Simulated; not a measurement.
Geometry relaxation, with input and output: Ni (part 1 of 3)

System: Ni (slab, 6 atoms in the cell).
Method: DFT, LDA, plane waves, PAW, spin-polarised.

The structure derives from a Materials Project entry. Figures and captions count atoms from 1; the log counts them from 0 in places.

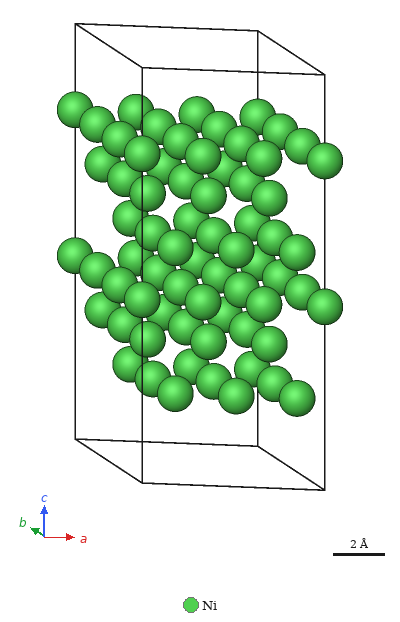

**Figure 1.** The structure as given in the input (spheres-only view of the 3 × 3 repeat of the cell, with the vacuum cut short, seen slightly off an axis).

The input:
```yaml
crystal:
  lattice:
    - [2.4211813597, 0.0, 0.0]
    - [-1.2105906799, 2.0968045647, 0.0]
    - [0.0, 0.0, 24.8844315101]
  atoms:
    - { symbol: Ni, position: [0.6666666667, 0.3333333333, 0.3013932626], spin: 0.7 }
    - { symbol: Ni, position: [0.3333333333, 0.6666666667, 0.3808359575], spin: 0.7 }
    - { symbol: Ni, position: [0.0, 0.0, 0.4602786525], spin: 0.7 }
    - { symbol: Ni, position: [0.6666666667, 0.3333333333, 0.5397213475], spin: 0.7 }
    - { symbol: Ni, position: [0.3333333333, 0.6666666667, 0.6191640425], spin: 0.7 }
    - { symbol: Ni, position: [0.0, 0.0, 0.6986067374], spin: 0.7 }
basis:
  ecutwfc: 420
  xc_grid: 1
kpoints:
  mp_grid: { grid: [15, 15, 1], shift: [0.5, 0.5, 0.0] }
hamiltonian:
  xc: lda
scf:
  occupations: { method: gaussian, width: 0.1 }
  initial_density: { chi_scale: 0.1 }
output:
  forces: true
  eigenvalues: true
magnetization:
  spin_polarized: true
relax:
  adjacent_minimum: "off"
  f_tol: 0.02
  max_steps: 60
efield:
  axis: 3
  dipole_correction: true
  ramp_width: 0.04
```

Machine: 4 threads of Arm Neoverse V1, 24 GiB of memory available, shared host.

Run as:
```bash
dft run input.yaml --threads 4 --pin off --max-ram 8192MiB --backend cpu --events-out ev --progress --plain --runs-dir out
```

The program's output:
```
Warning: crystal.symmetry: narrowed to the stabiliser of the k-point mesh — unitary ops 6 → 2; excluded 4 operations that carry a point of the 15×15×1 mesh (shift [0.5, 0.5, 0]) off the mesh (the run samples exactly the mesh kpoints.mp_grid names, as under crystal.symmetry.detect: false, and its converged state has the mesh's symmetry, not the crystal's; ε∞, the Born charges and the force constants of a linear response (`dielectric:` by the response, `phonons.method: dfpt`) are averaged over those of the crystal's operations that the state keeps within a tolerance, where `mesh_tensors`, `unaveraged_element` or `gamma_mean_max_change_ev_ang2` stands beside them; a row that `dielectric.field_direction` solves alone is averaged likewise, with nothing beside; a Γ-centred mesh of equal divisions is mapped onto itself by every operation and keeps the whole group, as does a half-shifted one under kpoints.further_shifts: images)
Engine: dft, aarch64-unknown-linux-gnu
Pseudopotentials: kind: paw
Pseudopotential: Ni, paw, valence charge 18, recommended cutoff 420 eV (normal), Ni.paw
Functional definition: SPW92
  exchange = slater_x
  correlation = pw_c
Crystal: 6 atoms, lattice volume = 126.332 Å³
Basis set: ecut = 420 eV, 2405 PW (Γ)
Bands: 68, of which v1, the nominal top of the filled ones, is band 54 counted from 1 (53 counted from 0)
Symmetry: 2 space group operations
k-points: 64 of 225 (time reversal used)
Non-local potential: Ni, projectors of the file, l = 0: 3, l = 1: 2, l = 2: 3, l = 3: 1
PAW form: soft (Blöchl's): semilocal exchange-correlation on the pseudo side does not see the compensation charge
PAW frozen core: Ni, regenerated for the run's functional, and the local potential with it (the file was generated under x = pbe(κ = 0.804, μ = 0.2195149727645171), c = pbe(β = 0.06672455060314922))
PAW one-centre angular grid: Ni, 590 points (default); XC on 64 Gauss nodes
Initial density: superposition of atomic densities (chi_scale 0.1, normalization cell)
Starting moments: Σ|m| = 4.2 μB on 6 of 6 sites
Initial wavefunctions: pseudopotential atomic-orbital guess
Functional: x = slater, c = lda
SCF iter   1: F=—  HF=-34633.466020 eV  |F-HF|=—  |Δ(HF+E_count)|=         —  Δρ=5.57e-2 (↑2.18e-2 ↓5.57e-2)  dr2=6.40e0  dr2_m=3.95e-1  M=4.452 μB ∫|m|=4.635 μB  β_m=1.00  ethr=3.10e-3  p=-0.000 e·Å  D=-1.82e-13 V/Å  ΔV_dip=0.00 eV  dr2_dipole=4.07e-7  V_vac-E_F(+/−)=7.69/7.69 eV  ⟨swp⟩=9.5  Hψ=43297  notcnv=0  defer=207
Mixer restart at iter 1: flushing history
efield: sawtooth ramp at fractional position 0.9800 (placed from the atoms, in the widest stretch of the axis that holds none; the zero of the levels goes with the place), width 0.0400; the density the first Hamiltonian is built on has a dipole p = -0.000 e·Å; the dipole correction subtracts the counter field D = -1.82e-13 V/Å, which shifts the + side's vacuum level by +0.00 eV against the − side's; the planar-averaged density in the ramp window peaks in size at 2.0e-5 e/Å³
preconditioner: auto → LDOS  [metal: Δε(μ)=0.007 eV  Ē_g=8.317 eV  σ=0.100 eV  W_gap=0.04  n_scr=20 (ndim 8)  ℏωp=25.6 eV  f_vac=0.478  D(μ)=9.30/eV (n_scr^D=130)]
spin=Collinear: LDOS preconditioning applied to the charge; magnetization (m = ρ↑ − ρ↓) channel mixes plain (no charge-response kernel on spin).
SCF iter   2: F=—  HF=-34632.812737 eV  |F-HF|=—  |Δ(HF+E_count)|=   6.53e-1  Δρ=1.60e-2 (↑1.60e-2 ↓1.56e-2)  dr2=7.80e-1  dr2_m=2.61e-3  M=4.284 μB ∫|m|=4.624 μB  β_m=0.29  ethr=3.10e-3  p=0.000 e·Å  D=9.05e-6 V/Å  ΔV_dip=-0.00 eV  dr2_dipole=6.82e-9  V_vac-E_F(+/−)=6.85/6.85 eV  ⟨swp⟩=2.7  Hψ=15114  notcnv=0  defer=707
density mixer auto → msr1: a metal under ldos (density of states about μ 3.79 of a free-electron gas's, 20 screened modes)
SCF iter   3: F=—  HF=-34634.835693 eV  |F-HF|=—  |Δ(HF+E_count)|=    2.02e0  Δρ=7.06e-3 (↑7.06e-3 ↓6.34e-3)  dr2=1.56e-1  dr2_m=4.38e-3  M=4.254 μB ∫|m|=4.593 μB  β_m=0.49  ethr=7.22e-4  p=-0.000 e·Å  D=-9.69e-7 V/Å  ΔV_dip=0.00 eV  dr2_dipole=3.57e-9  V_vac-E_F(+/−)=6.47/6.47 eV  ⟨swp⟩=3.1  Hψ=16208  notcnv=0  defer=713
SCF iter   4: F=—  HF=-34637.847856 eV  |F-HF|=—  |Δ(HF+E_count)|=         —  Δρ=1.21e-2 (↑4.37e-3 ↓1.21e-2)  dr2=1.94e-1  dr2_m=2.41e-2  M=3.947 μB ∫|m|=4.340 μB  β_m=0.49  ethr=1.45e-4  p=-0.000 e·Å  D=-2.75e-6 V/Å  ΔV_dip=0.00 eV  dr2_dipole=1.08e-8  V_vac-E_F(+/−)=5.87/5.87 eV  ⟨swp⟩=3.1  Hψ=18755  notcnv=0  defer=720
SCF iter   5: F=—  HF=-34638.398785 eV  |F-HF|=—  |Δ(HF+E_count)|=   5.51e-1  Δρ=8.88e-3 (↑3.15e-3 ↓8.88e-3)  dr2=1.03e-1  dr2_m=1.41e-2  M=3.828 μB ∫|m|=4.222 μB  β_m=0.58  ethr=1.45e-4  p=-0.000 e·Å  D=-7.33e-7 V/Å  ΔV_dip=0.00 eV  dr2_dipole=6.53e-9  V_vac-E_F(+/−)=5.74/5.74 eV  ⟨swp⟩=2.0  Hψ=13488  notcnv=0  defer=719
SCF iter   6: F=—  HF=-34638.669272 eV  |F-HF|=—  |Δ(HF+E_count)|=   2.70e-1  Δρ=3.04e-3 (↑1.76e-3 ↓3.04e-3)  dr2=1.83e-2  dr2_m=1.26e-3  M=3.724 μB ∫|m|=4.115 μB  β_m=0.63  ethr=9.54e-5  p=-0.000 e·Å  D=-7.55e-6 V/Å  ΔV_dip=0.00 eV  dr2_dipole=6.40e-8  V_vac-E_F(+/−)=5.64/5.64 eV  ⟨swp⟩=2.3  Hψ=15090  notcnv=0  defer=723
SCF iter   7: F=—  HF=-34638.683259 eV  |F-HF|=—  |Δ(HF+E_count)|=   1.40e-2  Δρ=2.60e-3 (↑9.43e-4 ↓2.60e-3)  dr2=6.94e-3  dr2_m=1.68e-3  M=3.673 μB ∫|m|=4.066 μB  β_m=0.57  ethr=1.70e-5  p=0.000 e·Å  D=7.88e-6 V/Å  ΔV_dip=-0.00 eV  dr2_dipole=5.78e-8  V_vac-E_F(+/−)=5.52/5.52 eV  ⟨swp⟩=2.9  Hψ=18622  notcnv=0  defer=728
SCF iter   8: F=—  HF=-34638.689015 eV  |F-HF|=—  |Δ(HF+E_count)|=   5.76e-3  Δρ=9.00e-4 (↑4.27e-4 ↓9.00e-4)  dr2=8.85e-4  dr2_m=2.29e-4  M=3.685 μB ∫|m|=4.082 μB  β_m=0.59  ethr=6.43e-6  p=-0.000 e·Å  D=-6.33e-6 V/Å  ΔV_dip=0.00 eV  dr2_dipole=3.58e-9  V_vac-E_F(+/−)=5.52/5.52 eV  ⟨swp⟩=2.4  Hψ=13283  notcnv=0  defer=725
SCF iter   9: F=—  HF=-34638.689928 eV  |F-HF|=—  |Δ(HF+E_count)|=   9.13e-4  Δρ=3.33e-4 (↑1.03e-4 ↓3.33e-4)  dr2=1.73e-4  dr2_m=2.76e-5  M=3.691 μB ∫|m|=4.090 μB  β_m=0.56  ethr=8.19e-7  p=0.000 e·Å  D=5.70e-6 V/Å  ΔV_dip=-0.00 eV  dr2_dipole=4.99e-8  V_vac-E_F(+/−)=5.53/5.53 eV  ⟨swp⟩=3.0  Hψ=17004  notcnv=0  defer=724
SCF iter  10: F=—  HF=-34638.689926 eV  |F-HF|=—  |Δ(HF+E_count)|=   1.27e-6  Δρ=1.09e-4 (↑7.63e-5 ↓1.09e-4)  dr2=8.08e-6  dr2_m=9.40e-6  M=3.690 μB ∫|m|=4.090 μB  β_m=0.78  ethr=1.60e-7  p=-0.000 e·Å  D=-1.94e-6 V/Å  ΔV_dip=0.00 eV  dr2_dipole=4.44e-10  V_vac-E_F(+/−)=5.52/5.52 eV  ⟨swp⟩=2.2  Hψ=12410  notcnv=0  defer=724
SCF iter  11: F=—  HF=-34638.689928 eV  |F-HF|=—  |Δ(HF+E_count)|=   1.68e-6  Δρ=5.11e-5 (↑2.87e-5 ↓5.11e-5)  dr2=6.51e-6  dr2_m=7.28e-7  M=3.690 μB ∫|m|=4.090 μB  β_m=0.74  ethr=7.48e-9  p=0.000 e·Å  D=8.02e-6 V/Å  ΔV_dip=-0.00 eV  dr2_dipole=1.53e-8  V_vac-E_F(+/−)=5.51/5.51 eV  ⟨swp⟩=3.0  Hψ=17471  notcnv=0  defer=724
iter 12 did not close the SCF: its close was put off for the exchange–correlation potential of the local minority spin (scf_convergence_deferred on its scf_iter line)
SCF iter  12: F=-34638.689919 eV  HF=-34638.689927 eV  |F-HF|=8.06e-6  |Δ(HF+E_count)|=   1.24e-6  Δρ=5.48e-5 (↑2.84e-5 ↓5.48e-5)  dr2=8.12e-6  dr2_m=2.73e-7  M=3.690 μB ∫|m|=4.090 μB  β_m=0.59  ethr=6.02e-9  p=-0.000 e·Å  D=-9.97e-6 V/Å  ΔV_dip=0.00 eV  dr2_dipole=2.49e-7  V_vac-E_F(+/−)=5.51/5.51 eV  ⟨swp⟩=12.6  Hψ=49185  notcnv=0
iter 13 did not close the SCF: its close was put off for an unfilled level that stood over its bar (scf_convergence_deferred on its scf_iter line)
SCF iter  13: F=-34638.689923 eV  HF=-34638.689926 eV  |F-HF|=3.26e-6  |Δ(HF+E_count)|=   6.53e-7  Δρ=2.31e-5 (↑8.90e-6 ↓2.31e-5)  dr2=2.52e-6  dr2_m=6.45e-8  M=3.690 μB ∫|m|=4.090 μB  β_m=0.52  ethr=6.02e-9  p=0.000 e·Å  D=2.65e-6 V/Å  ΔV_dip=-0.00 eV  dr2_dipole=7.74e-7  V_vac-E_F(+/−)=5.51/5.51 eV  ⟨swp⟩=4.4  Hψ=31991  notcnv=0
iter 14 did not close the SCF: its close was put off for an unfilled level that stood over its bar (scf_convergence_deferred on its scf_iter line)
SCF iter  14: F=-34638.689926 eV  HF=-34638.689926 eV  |F-HF|=1.22e-7  |Δ(HF+E_count)|=   3.85e-8  Δρ=6.28e-6 (↑3.17e-6 ↓6.28e-6)  dr2=1.20e-7  dr2_m=4.03e-9  M=3.690 μB ∫|m|=4.090 μB  β_m=0.42  ethr=2.33e-9  p=-0.000 e·Å  D=-7.04e-7 V/Å  ΔV_dip=0.00 eV  dr2_dipole=7.97e-9  V_vac-E_F(+/−)=5.51/5.51 eV  ⟨swp⟩=3.4  Hψ=25761  notcnv=0
SCF iter  15: F=-34638.689926 eV  HF=-34638.689926 eV  |F-HF|=2.89e-7  |Δ(HF+E_count)|=   8.11e-9  Δρ=3.94e-6 (↑1.35e-6 ↓3.94e-6)  dr2=1.90e-7  dr2_m=3.14e-9  M=3.690 μB ∫|m|=4.090 μB  ethr=1.11e-10  p=0.000 e·Å  D=8.74e-8 V/Å  ΔV_dip=-0.00 eV  dr2_dipole=1.02e-7  V_vac-E_F(+/−)=5.51/5.51 eV  ⟨swp⟩=1.7  Hψ=21650  notcnv=0
SCF 1 converged in 15 iterations: F = -34638.689926 eV  dr2 = 1.90e-7
  greatest PAW one-centre occupation: 1.002 electrons in one spin orbital (limit 2), on the Ni atom at site 5 (counted from 0), in its partial waves of l = 1
relax step   1: F+E_penalty+E_count = -34638.68992584 eV  Δ(F+E_penalty+E_count) = +0.000e0 eV  max|allowed force component| = 1.767e-1 eV/Å  Δτ_max = 0.0000 Å  (15 SCF iters, dr2 threshold 1.00e-5 eV, accepted)
Initial density: handed on by an earlier stage of this run
Starting moments: Σ|m| = 4.2 μB on 6 of 6 sites; this step starts from the density that it was given
Initial wavefunctions: those handed on with the density
iter 1 solved again at ethr=3.88e-6 eV; its pass at ethr=3.10e-3 eV (dr2=4.19e-3 eV) is discarded
SCF iter   1: F=—  HF=-34638.693274 eV  |F-HF|=—  |Δ(HF+E_count)|=         —  Δρ=9.96e-4 (↑4.92e-4 ↓9.96e-4)  dr2=3.52e-3  dr2_m=2.12e-4  M=3.692 μB ∫|m|=4.091 μB  β_m=1.00  ethr=3.88e-6  p=0.000 e·Å  D=8.74e-8 V/Å  ΔV_dip=-0.00 eV  dr2_dipole=4.19e-11  V_vac-E_F(+/−)=5.50/5.50 eV  ⟨swp⟩=2.4  Hψ=25425  notcnv=0  defer=739
efield: sawtooth ramp at fractional position 0.9800 (handed on by an earlier solve), width 0.0400; the density the first Hamiltonian is built on has a dipole p = 0.000 e·Å; the dipole correction subtracts the counter field D = 8.74e-8 V/Å, which shifts the + side's vacuum level by -0.00 eV against the − side's; the planar-averaged density in the ramp window peaks in size at 3.9e-6 e/Å³
preconditioner: auto → LDOS  [metal: Δε(μ)=0.004 eV  Ē_g=8.381 eV  σ=0.100 eV  W_gap=0.02  n_scr=12 (ndim 8)  ℏωp=25.6 eV  f_vac=0.489  D(μ)=10.34/eV (n_scr^D=144)]
spin=Collinear: LDOS preconditioning applied to the charge; magnetization (m = ρ↑ − ρ↓) channel mixes plain (no charge-response kernel on spin).
SCF iter   2: F=—  HF=-34638.692855 eV  |F-HF|=—  |Δ(HF+E_count)|=   4.19e-4  Δρ=4.05e-4 (↑4.05e-4 ↓3.57e-4)  dr2=4.24e-4  dr2_m=6.24e-6  M=3.692 μB ∫|m|=4.091 μB  β_m=0.32  ethr=3.26e-6  p=0.000 e·Å  D=2.83e-8 V/Å  ΔV_dip=-0.00 eV  dr2_dipole=4.76e-11  V_vac-E_F(+/−)=5.49/5.49 eV  ⟨swp⟩=2.3  Hψ=11778  notcnv=0  defer=739
density mixer auto → msr1: a metal under ldos (density of states about μ 3.66 of a free-electron gas's, 20 screened modes)
SCF iter   3: F=—  HF=-34638.692852 eV  |F-HF|=—  |Δ(HF+E_count)|=   2.88e-6  Δρ=2.99e-4 (↑2.99e-4 ↓1.98e-4)  dr2=7.09e-5  dr2_m=2.11e-5  M=3.692 μB ∫|m|=4.091 μB  β_m=0.40  ethr=3.93e-7  p=-0.000 e·Å  D=-1.65e-8 V/Å  ΔV_dip=0.00 eV  dr2_dipole=2.37e-12  V_vac-E_F(+/−)=5.49/5.49 eV  ⟨swp⟩=2.2  Hψ=12097  notcnv=0  defer=739
SCF iter   4: F=—  HF=-34638.692880 eV  |F-HF|=—  |Δ(HF+E_count)|=   2.82e-5  Δρ=1.65e-4 (↑1.65e-4 ↓1.24e-4)  dr2=2.31e-5  dr2_m=1.11e-5  M=3.691 μB ∫|m|=4.090 μB  β_m=0.49  ethr=6.56e-8  p=0.000 e·Å  D=1.25e-8 V/Å  ΔV_dip=-0.00 eV  dr2_dipole=7.92e-12  V_vac-E_F(+/−)=5.50/5.50 eV  ⟨swp⟩=1.6  Hψ=10179  notcnv=0  defer=739
SCF iter   5: F=—  HF=-34638.692902 eV  |F-HF|=—  |Δ(HF+E_count)|=   2.20e-5  Δρ=5.15e-5 (↑3.44e-5 ↓5.15e-5)  dr2=3.84e-6  dr2_m=1.72e-6  M=3.690 μB ∫|m|=4.089 μB  β_m=0.58  ethr=2.14e-8  p=0.000 e·Å  D=4.59e-8 V/Å  ΔV_dip=-0.00 eV  dr2_dipole=1.05e-10  V_vac-E_F(+/−)=5.51/5.51 eV  ⟨swp⟩=2.7  Hψ=16667  notcnv=0  defer=739
SCF iter   6: F=—  HF=-34638.692907 eV  |F-HF|=—  |Δ(HF+E_count)|=   5.13e-6  Δρ=3.78e-5 (↑3.78e-5 ↓3.29e-5)  dr2=3.90e-6  dr2_m=6.30e-7  M=3.689 μB ∫|m|=4.089 μB  β_m=0.57  ethr=3.56e-9  p=0.000 e·Å  D=1.26e-8 V/Å  ΔV_dip=-0.00 eV  dr2_dipole=5.09e-16  V_vac-E_F(+/−)=5.51/5.51 eV  ⟨swp⟩=2.8  Hψ=16191  notcnv=0  defer=739
SCF iter   7: F=—  HF=-34638.692909 eV  |F-HF|=—  |Δ(HF+E_count)|=   1.75e-6  Δρ=1.76e-5 (↑1.76e-5 ↓1.52e-5)  dr2=4.82e-7  dr2_m=1.67e-7  M=3.689 μB ∫|m|=4.088 μB  β_m=0.56  ethr=3.56e-9  p=-0.000 e·Å  D=-3.77e-8 V/Å  ΔV_dip=0.00 eV  dr2_dipole=2.85e-11  V_vac-E_F(+/−)=5.51/5.51 eV  ⟨swp⟩=2.0  Hψ=13270  notcnv=0  defer=739
SCF iter   8: F=—  HF=-34638.692910 eV  |F-HF|=—  |Δ(HF+E_count)|=   7.54e-7  Δρ=2.82e-5 (↑5.78e-6 ↓2.82e-5)  dr2=2.97e-6  dr2_m=1.85e-7  M=3.689 μB ∫|m|=4.088 μB  β_m=0.69  ethr=4.46e-10  p=-0.000 e·Å  D=-2.31e-8 V/Å  ΔV_dip=0.00 eV  dr2_dipole=1.07e-10  V_vac-E_F(+/−)=5.51/5.51 eV  ⟨swp⟩=2.7  Hψ=15147  notcnv=0  defer=739
SCF iter   9: F=-34638.692909 eV  HF=-34638.692910 eV  |F-HF|=3.75e-7  |Δ(HF+E_count)|=   2.84e-8  Δρ=1.39e-5 (↑5.38e-6 ↓1.39e-5)  dr2=4.03e-7  dr2_m=2.43e-8  M=3.689 μB ∫|m|=4.088 μB  ethr=4.46e-10  p=-0.000 e·Å  D=-6.44e-9 V/Å  ΔV_dip=0.00 eV  dr2_dipole=2.52e-11  V_vac-E_F(+/−)=5.51/5.51 eV  ⟨swp⟩=10.0  Hψ=38373  notcnv=0
SCF 2 converged in 9 iterations: F = -34638.692909 eV  dr2 = 4.03e-7
  greatest PAW one-centre occupation: 1.002 electrons in one spin orbital (limit 2), on the Ni atom at site 0 (counted from 0), in its partial waves of l = 1
relax step   2: F+E_penalty+E_count = -34638.69290943 eV  Δ(F+E_penalty+E_count) = -2.984e-3 eV  max|allowed force component| = 1.110e-1 eV/Å  Δτ_max = 0.0120 Å  (9 SCF iters, dr2 threshold 1.95e-6 eV, accepted)
```

The run behind this (6 atoms in its input) needed 3.3 min on 4 threads of Arm Neoverse V1. The machine was shared, so the time is rough. The program was a development build.
